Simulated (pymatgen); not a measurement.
# X-ray powder lines of EuCr₂As₂

EuCr₂As₂ in the tetragonal space group I4/mmm, a = 4.033 Å and c = 11.916 Å (computed by DFT). This is a computed pattern, not a measured one: kinematic X-ray intensities for X-rays of 0.6887 Å from 0° to 35°, with B factors of 0.9 to 1.4 Å² and neutral spherical atoms. Lines under 0.5 % of the strongest are left out.

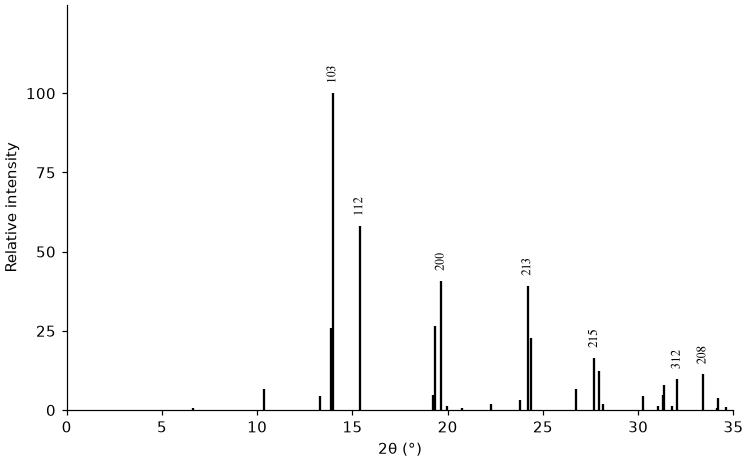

(103) dominates at 2θ = 13.98° (d = 2.830 Å). The next strongest, (112) at 15.38°, reaches 58 % of it. Towards low angles the pattern ends with (002) at 6.63°, from planes 5.958 Å apart. No line with an odd h + k + l appears, since the cell is body-centred. (110) and (103) lie only 0.11° apart near 13.9°, so a laboratory diffractometer would show them as one peak.

The run (pymatgen, X-ray powder pattern, EuCr2As2) took 1.2 s on 1 thread of Arm Neoverse V2, shared host.
